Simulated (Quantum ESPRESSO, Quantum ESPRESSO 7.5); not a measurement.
## Pd: work function by face

Aim: the work function of the low-index faces of Pd, their order, and how far the functional matters.

Program: Quantum ESPRESSO 7.5. Level of theory: plane-wave DFT, PBE, PseudoDojo norm-conserving pseudopotentials (geometry by pw.x at PBE, GBRV ultrasoft). Results are calculated unless marked as measured.

**What experiment says.**

“Anisotropic work function of elemental crystals” (2019, arxiv:1902.07811) quotes from earlier work for Pd (clean single-crystal faces): work function of (111) (clean (111) face) 5.67 eV; work function of (100) (clean (100) face) 5.48 eV; work function of (110) (clean (110) face) 5.07 eV.

Most raw output is cut from this account.

In doubt: a PseudoDojo file used here is known to give poor structures and forces (steps 3, 4, 5, 8, 9, 10), which bears on pressures, cells, forces and phonons.

## 1. Set-up

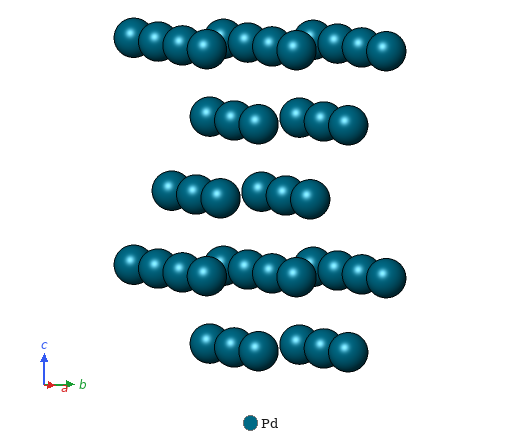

The starting structure, seen from the side, with the c axis up (palladium blue). 3×2×1 cells are drawn. Some periodic images of atoms are drawn too.

The cell holds 5 atoms: 5 Pd. Its edges and angles: a = 2.751 Å, b = 2.751 Å, c = 24.984 Å, α = 90.0°, β = 90.0°, γ = 60.0°. It derives from Pd. Vacuum lies along c.

## 2. Relaxing the ions of (111), PBE

BFGS moves the free atoms until their forces fall under forc_conv_thr; those flagged 0 0 0 are held.

File 111.relax.in:

```
&control
  prefix = '111.relax'
  outdir = './out'
  pseudo_dir = './pseudo'
  nstep = 40
  forc_conv_thr = 0.001
  calculation = 'relax'
/
&system
  ibrav = 0
  nat = 5
  ntyp = 1
  ecutwfc = 40
  ecutrho = 200
  occupations = 'smearing'
  smearing = 'mv'
  degauss = 0.02
/
&electrons
  conv_thr = 1e-07
  mixing_beta = 0.4
  electron_maxstep = 120
  mixing_mode = 'local-TF'
/
&ions
/
ATOMIC_SPECIES
  Pd  106.4200  pd_pbe_v1.4.uspp.F.UPF
CELL_PARAMETERS angstrom
  2.75064537881567 0.00000000000000 0.00000000000000
  1.37532268940783 2.38212877485664 0.00000000000000
  0.00000000000000 0.00000000000000 24.98357018859058
ATOMIC_POSITIONS crystal
  Pd  0.666666666700 0.666666666700 0.320210439886
  Pd  0.000000000000 0.000000000000 0.410105219943
  Pd  0.333333333300 0.333333333300 0.500000000000 0 0 0
  Pd  0.666666666700 0.666666666700 0.589894780057
  Pd  0.000000000000 0.000000000000 0.679789560114
K_POINTS automatic
  12 12 1 0 0 0
```

On the command line:

```bash
> OMP_NUM_THREADS=1 mpirun -n 4 pw.x -nk 4 -in 111.relax.in > 111.relax.out
```

The job ended after 3.8 min (4 MPI ranks of Arm Neoverse V2, shared host; peak memory 0.51 GiB).

The steps of the relaxation:

```csv
step,energy less that of the first step (eV),largest force (eV/Å)
1,0.0000,0.3432
2,-0.0047,0.2923
3,-0.0088,0.2418
4,-0.0137,0.1774
5,-0.0191,0.1553
6,-0.0242,0.2147
7,-0.0273,0.2192
8,-0.0303,0.1725
9,-0.0326,0.0812
10,-0.0334,0.0173
```

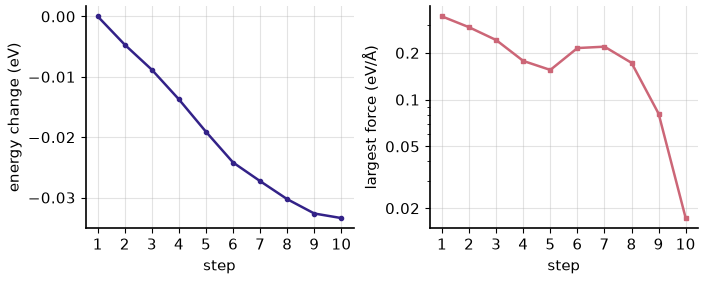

Energy and largest force along the relaxation.

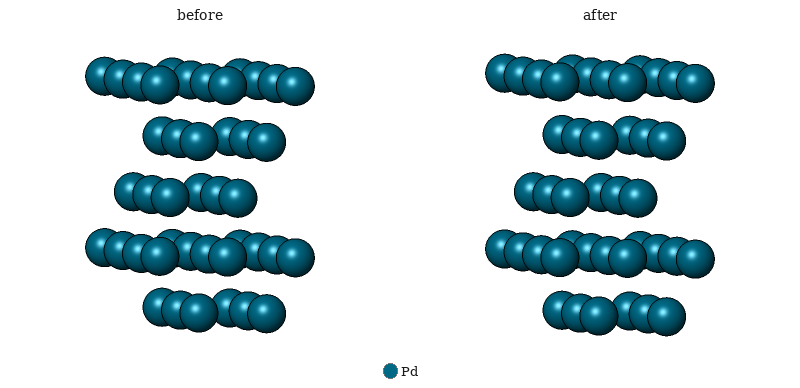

Before and after, at one scale.

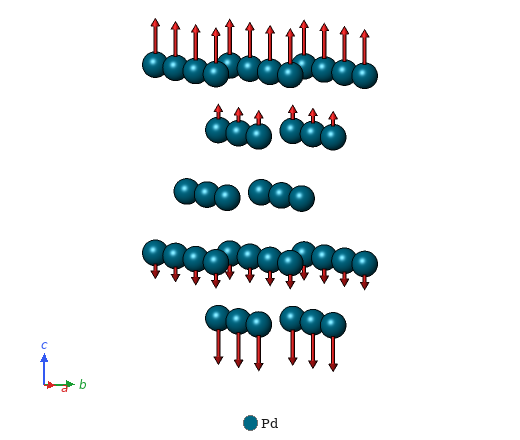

Displacements in the relaxation, exaggerated; the longest in the cell stands for 0.12 Å. 3×2×1 cells are drawn. Some periodic images of atoms are drawn too.

The atoms that moved most (Å):

```
atom     dx     dy      dz  length
 Pd1  0.000  0.000  -0.119   0.119
 Pd5  0.000  0.000   0.119   0.119
 Pd4  0.000  0.000   0.052   0.052
 Pd2  0.000  0.000  -0.052   0.052
```

The relaxation lowers the energy by 7 meV an atom. On the free atoms the largest force ends at 0.017 eV/Å.

This step gave:

| Item | Value |
| --- | --- |
| free energy | -13516.2972 eV |
| Fermi energy | 5.531 eV |

## 3. Ground state of (111), PBE

Both faces of the slab are alike, so a plain periodic cell serves and symmetry is kept.

Level of this step: plane-wave DFT, PBE, PseudoDojo norm-conserving pseudopotentials (Quantum ESPRESSO 7.5).

File 111.pbe.in:

```
&control
  prefix = '111.pbe'
  outdir = './out'
  pseudo_dir = './pseudo'
  calculation = 'scf'
  tprnfor = .true.
/
&system
  ibrav = 0
  nat = 5
  ntyp = 1
  ecutwfc = 74
  ecutrho = 296
  occupations = 'smearing'
  smearing = 'mv'
  degauss = 0.02
/
&electrons
  conv_thr = 1e-07
  mixing_beta = 0.4
  electron_maxstep = 120
  mixing_mode = 'local-TF'
/
ATOMIC_SPECIES
  Pd  106.4200  Pd.dojo-sr-pbe-0.4.1-standard.upf
CELL_PARAMETERS angstrom
  2.75064537881567 0.00000000000000 0.00000000000000
  1.37532268940783 2.38212877485664 0.00000000000000
  0.00000000000000 0.00000000000000 24.98357018859058
ATOMIC_POSITIONS crystal
  Pd  0.666666666700 0.666666666700 0.315451910900
  Pd  0.000000000000 0.000000000000 0.408029045300
  Pd  0.333333333300 0.333333333300 0.500000000000
  Pd  0.666666666700 0.666666666700 0.591970954700
  Pd  0.000000000000 0.000000000000 0.684548089100
K_POINTS automatic
  12 12 1 0 0 0
```

On the command line:

```bash
> OMP_NUM_THREADS=1 mpirun -n 4 pw.x -nk 4 -in 111.pbe.in > 111.pbe.out
```

The job ended after 71 s (4 MPI ranks; peak memory 0.78 GiB; 4.7 min of CPU time).

Numbers from this step:

```
free energy  : -18433.2329 eV
Fermi energy : 6.016 eV
```

## 4. Electrostatic potential of (111)

The vacuum level is read from the electrostatic potential (plot_num = 11), averaged over planes.

File 111.pbe.pot.in:

```
&inputpp
  prefix = '111.pbe'
  outdir = './out'
  filplot = '111.pbe.pot.dat'
  plot_num = 11
/
```

On the command line:

```bash
> OMP_NUM_THREADS=1 mpirun -n 4 pp.x -in 111.pbe.pot.in > 111.pbe.pot.out
```

Elapsed: 0.7 s, on 4 MPI ranks; peak memory 0.09 GiB.

Read from the output:

- work function of the upper face: 5.269 eV
- slope of the potential above: 2.46e-4 eV/Å
- upper vacuum line continued to the top atoms, over the Fermi level: 5.268 eV
- work function of the lower face: 5.269 eV
- slope of the potential below: -1.72e-4 eV/Å
- lower vacuum line continued to the bottom atoms, over the Fermi level: 5.268 eV

The potential energy, planar mean oscillates, so the rows of the table below give means over windows of 2.31 Å about each position, cut where the curve ends. Its maxima inside the range that stand out by 2 % of the span (Å: eV): 9.1: 1.34, 11.4: 1.03, 13.6: 1.03, 15.9: 1.34. Its minima: 7.9: -32.6, 10.2: -32.7, 12.5: -32.7, 14.8: -32.7, 17.1: -32.6.

Electrostatic potential energy of an electron; zero at the Fermi level. The potential energy, planar mean by z; means over each step:

```csv
z (Å),"potential energy, planar mean (eV)"
1.16,5.27
3.46,5.27
5.77,4.61
8.08,-11.9
10.39,-12.2
12.70,-12.2
15.01,-12.1
17.32,-11.6
19.63,5.07
21.94,5.27
24.25,5.27
```

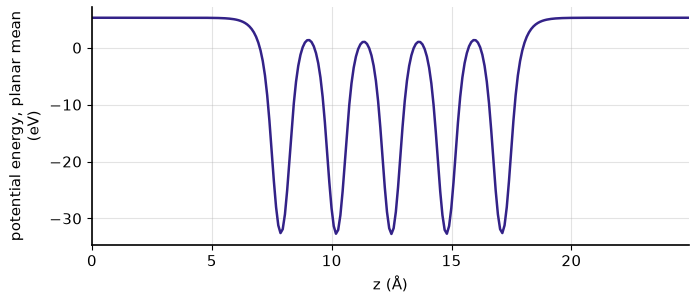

Potential energy, planar mean, plotted against z.

## 5. SCF with pw.x of (111), PBEsol

The same atoms under a second functional.

Level of this step: plane-wave DFT, PBEsol, PseudoDojo norm-conserving pseudopotentials (Quantum ESPRESSO 7.5).

111.pbesol.in is the input of step 3 with these lines changed:

```diff
@@ -1,3 +1,3 @@
 &control
-  prefix = '111.pbe'
+  prefix = '111.pbesol'
   outdir = './out'
@@ -24,3 +24,3 @@
 ATOMIC_SPECIES
-  Pd  106.4200  Pd.dojo-sr-pbe-0.4.1-standard.upf
+  Pd  106.4200  Pd.dojo-sr-pbesol-0.4.1-standard.upf
 CELL_PARAMETERS angstrom
```

On the command line:

```bash
> OMP_NUM_THREADS=1 mpirun -n 4 pw.x -nk 4 -in 111.pbesol.in > 111.pbesol.out
```

Elapsed: 71 s, on 4 MPI ranks; peak memory 0.78 GiB.

Numbers from this step:

```
free energy  : -18347.5474 eV
Fermi energy : 5.872 eV
```

## 6. Electrostatic potential of (111)

File 111.pbesol.pot.in:

```
&inputpp
  prefix = '111.pbesol'
  outdir = './out'
  filplot = '111.pbesol.pot.dat'
  plot_num = 11
/
```

On the command line:

```bash
> OMP_NUM_THREADS=1 mpirun -n 4 pp.x -in 111.pbesol.pot.in > 111.pbesol.pot.out
```

Run time: 0.7 s. Hardware: 4 MPI ranks; peak memory 0.11 GiB.

This step gave:

```
work function of the upper face                                       : 5.404 eV
slope of the potential above                                          : 2.19e-4 eV/Å
upper vacuum line continued to the top atoms, over the Fermi level    : 5.403 eV
work function of the lower face                                       : 5.404 eV
slope of the potential below                                          : -1.53e-4 eV/Å
lower vacuum line continued to the bottom atoms, over the Fermi level : 5.403 eV
```

On (111) the work function under PBEsol lies +0.13 eV from PBE's.

## 7. Relaxation with pw.x of (100), PBE

Level of this step: plane-wave DFT, PBE, GBRV ultrasoft pseudopotentials (Quantum ESPRESSO 7.5).

File 100.relax.in:

```
&control
  prefix = '100.relax'
  outdir = './out'
  pseudo_dir = './pseudo'
  nstep = 40
  forc_conv_thr = 0.001
  calculation = 'relax'
/
&system
  ibrav = 0
  nat = 5
  ntyp = 1
  ecutwfc = 40
  ecutrho = 200
  occupations = 'smearing'
  smearing = 'mv'
  degauss = 0.02
/
&electrons
  conv_thr = 1e-07
  mixing_beta = 0.4
  electron_maxstep = 120
  mixing_mode = 'local-TF'
/
&ions
/
ATOMIC_SPECIES
  Pd  106.4200  pd_pbe_v1.4.uspp.F.UPF
CELL_PARAMETERS angstrom
  2.75064537881567 0.00000000000000 0.00000000000000
  0.00000000000000 2.75064537881567 0.00000000000000
  0.00000000000000 0.00000000000000 23.78000000000000
ATOMIC_POSITIONS crystal
  Pd  0.000000000000 0.000000000000 0.336417157275
  Pd  0.500000000000 0.500000000000 0.418208578638
  Pd  0.000000000000 0.000000000000 0.500000000000 0 0 0
  Pd  0.500000000000 0.500000000000 0.581791421362
  Pd  0.000000000000 0.000000000000 0.663582842725
K_POINTS automatic
  12 12 1 0 0 0
```

On the command line:

```bash
> OMP_NUM_THREADS=1 mpirun -n 4 pw.x -nk 4 -in 100.relax.in > 100.relax.out
```

Elapsed: 4.8 min, on 4 MPI ranks; peak memory 0.58 GiB.

Relaxation path:

```csv
step,energy less that of the first step (eV),largest force (eV/Å)
1,0.0000,0.2246
2,-0.0025,0.2119
3,-0.0051,0.1972
4,-0.0089,0.1770
5,-0.0140,0.1485
6,-0.0202,0.1086
7,-0.0267,0.0625
8,-0.0296,0.0273
9,-0.0297,0.0191
```

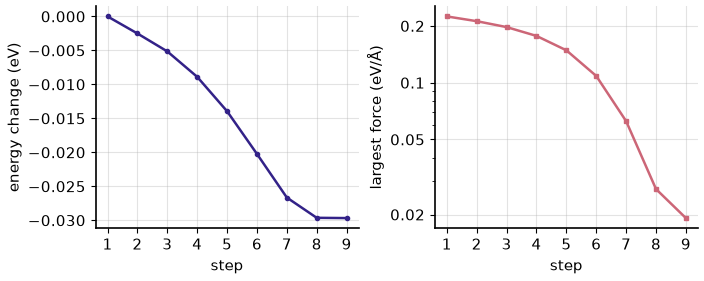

Energy and largest force along the relaxation.

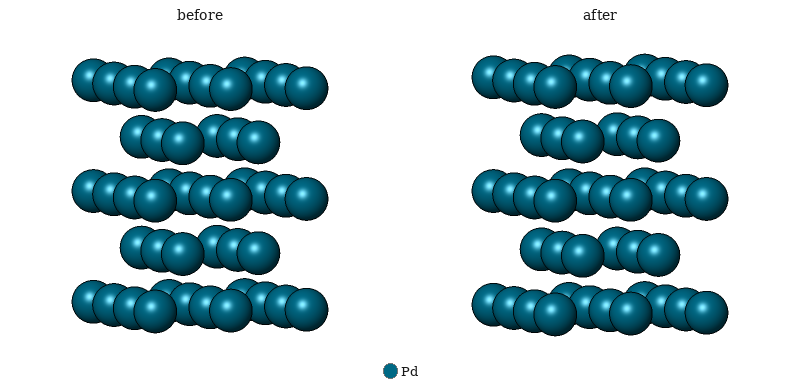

The structure before and after the relaxation, drawn at the same scale.

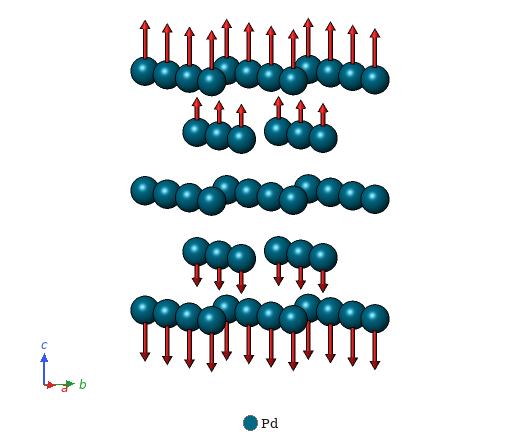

Displacements in the relaxation, exaggerated; the longest in the cell stands for 0.10 Å. 3×2×1 cells are drawn. Some periodic images of atoms are drawn too.

The atoms that moved most (Å):

| atom | dx | dy | dz | length |
| --- | --- | --- | --- | --- |
| Pd1 | 0.000 | 0.000 | -0.105 | 0.105 |
| Pd5 | 0.000 | 0.000 | 0.105 | 0.105 |
| Pd2 | 0.000 | 0.000 | -0.062 | 0.062 |
| Pd4 | 0.000 | 0.000 | 0.062 | 0.062 |

The relaxation lowers the energy by 6 meV an atom. On the free atoms the largest force ends at 0.019 eV/Å.

Numbers from this step:

| Quantity | Value |
| --- | --- |
| free energy | -13515.9401 eV |
| Fermi energy | 4.648 eV |

## 8. SCF with pw.x of (100), PBE

Level of this step: plane-wave DFT, PBE, PseudoDojo norm-conserving pseudopotentials (Quantum ESPRESSO 7.5).

File 100.pbe.in:

```
&control
  prefix = '100.pbe'
  outdir = './out'
  pseudo_dir = './pseudo'
  calculation = 'scf'
  tprnfor = .true.
/
&system
  ibrav = 0
  nat = 5
  ntyp = 1
  ecutwfc = 74
  ecutrho = 296
  occupations = 'smearing'
  smearing = 'mv'
  degauss = 0.02
/
&electrons
  conv_thr = 1e-07
  mixing_beta = 0.4
  electron_maxstep = 120
  mixing_mode = 'local-TF'
/
ATOMIC_SPECIES
  Pd  106.4200  Pd.dojo-sr-pbe-0.4.1-standard.upf
CELL_PARAMETERS angstrom
  2.75064537881567 0.00000000000000 0.00000000000000
  0.00000000000000 2.75064537881567 0.00000000000000
  0.00000000000000 0.00000000000000 23.78000000000000
ATOMIC_POSITIONS crystal
  Pd  0.000000000000 0.000000000000 0.332019495800
  Pd  0.500000000000 0.500000000000 0.415589851900
  Pd  0.000000000000 0.000000000000 0.500000000000
  Pd  0.500000000000 0.500000000000 0.584410148100
  Pd  0.000000000000 0.000000000000 0.667980504200
K_POINTS automatic
  12 12 1 0 0 0
```

On the command line:

```bash
> OMP_NUM_THREADS=1 mpirun -n 4 pw.x -nk 4 -in 100.pbe.in > 100.pbe.out
```

The job ended after 88 s (4 MPI ranks; peak memory 0.92 GiB).

Numbers from this step:

| Property | Result |
| --- | --- |
| free energy | -18432.8648 eV |
| Fermi energy | 5.089 eV |

## 9. Potential by pp.x of (100)

File 100.pbe.pot.in:

```
&inputpp
  prefix = '100.pbe'
  outdir = './out'
  filplot = '100.pbe.pot.dat'
  plot_num = 11
/
```

On the command line:

```bash
> OMP_NUM_THREADS=1 mpirun -n 4 pp.x -in 100.pbe.pot.in > 100.pbe.pot.out
```

It took 0.69 s on 4 MPI ranks; peak memory 0.12 GiB.

Numbers from this step:

```
work function of the upper face                                       : 5.123 eV
slope of the potential above                                          : 2.41e-4 eV/Å
upper vacuum line continued to the top atoms, over the Fermi level    : 5.121 eV
work function of the lower face                                       : 5.123 eV
slope of the potential below                                          : -1.66e-4 eV/Å
lower vacuum line continued to the bottom atoms, over the Fermi level : 5.122 eV
```

The potential energy, planar mean oscillates, so the rows of the table below give means over windows of 2 Å about each position, cut where the curve ends. Its maxima inside the range that stand out by 2 % of the span (Å: eV): 8.8: -0.629, 10.8: -0.699, 12.9: -0.699, 14.9: -0.629. Its minima: 7.9: -27.5, 9.9: -27.6, 11.9: -27.6, 13.9: -27.6, 15.9: -27.5.

Electrostatic potential energy of an electron; zero at the Fermi level. Potential energy, planar mean against z; means over each step:

| z (Å) | potential energy, planar mean (eV) |
| --- | --- |
| 1.00 | 5.12 |
| 3.00 | 5.12 |
| 5.00 | 5.07 |
| 7.00 | -5.37 |
| 9.00 | -12.2 |
| 11.00 | -12.1 |
| 13.00 | -12.1 |
| 15.00 | -12.2 |
| 17.00 | -1.89 |
| 19.00 | 5.09 |
| 21.00 | 5.12 |
| 23.00 | 5.12 |

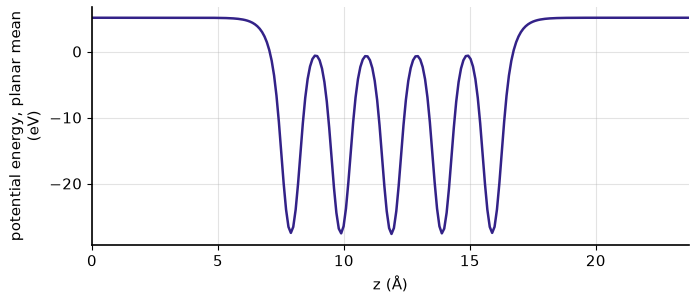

Potential energy, planar mean, plotted against z.

## 10. SCF with pw.x of (100), PBEsol

Level of this step: plane-wave DFT, PBEsol, PseudoDojo norm-conserving pseudopotentials (Quantum ESPRESSO 7.5).

100.pbesol.in is the input of step 8 with these lines changed:

```diff
@@ -1,3 +1,3 @@
 &control
-  prefix = '100.pbe'
+  prefix = '100.pbesol'
   outdir = './out'
@@ -24,3 +24,3 @@
 ATOMIC_SPECIES
-  Pd  106.4200  Pd.dojo-sr-pbe-0.4.1-standard.upf
+  Pd  106.4200  Pd.dojo-sr-pbesol-0.4.1-standard.upf
 CELL_PARAMETERS angstrom
```

On the command line:

```bash
> OMP_NUM_THREADS=1 mpirun -n 4 pw.x -nk 4 -in 100.pbesol.in > 100.pbesol.out
```

The job ended after 99 s (4 MPI ranks; peak memory 0.92 GiB).

Numbers from this step:

```
free energy  : -18347.0791 eV
Fermi energy : 4.950 eV
```

## 11. Potential by pp.x of (100)

File 100.pbesol.pot.in:

```
&inputpp
  prefix = '100.pbesol'
  outdir = './out'
  filplot = '100.pbesol.pot.dat'
  plot_num = 11
/
```

On the command line:

```bash
> OMP_NUM_THREADS=1 mpirun -n 4 pp.x -in 100.pbesol.pot.in > 100.pbesol.pot.out
```

It took 0.71 s on 4 MPI ranks; peak memory 0.12 GiB; 2.5 s of CPU time.

Read from the output:

```
work function of the upper face                                       : 5.246 eV
slope of the potential above                                          : 2.14e-4 eV/Å
upper vacuum line continued to the top atoms, over the Fermi level    : 5.245 eV
work function of the lower face                                       : 5.246 eV
slope of the potential below                                          : -1.47e-4 eV/Å
lower vacuum line continued to the bottom atoms, over the Fermi level : 5.246 eV
```

On (100) the work function under PBEsol lies +0.12 eV from PBE's.

(Part 1 of 2 ends here.)

[Logs are printed without paths, hosts, clocks, repeated set-up lines and the standing remarks that a program may print on its own settings, such as how far it seeks lower states.]

[Hosts, paths, dates, database ids (printed as entryN), source tags and the programs' standing remarks are cut or masked in the printed files.]

[Maps of the electrostatic potential energy from the unnamed code leave out the sawtooth potential of an applied field or a dipole correction, so their vacuum need not be flat; planar profiles and work functions include it.]
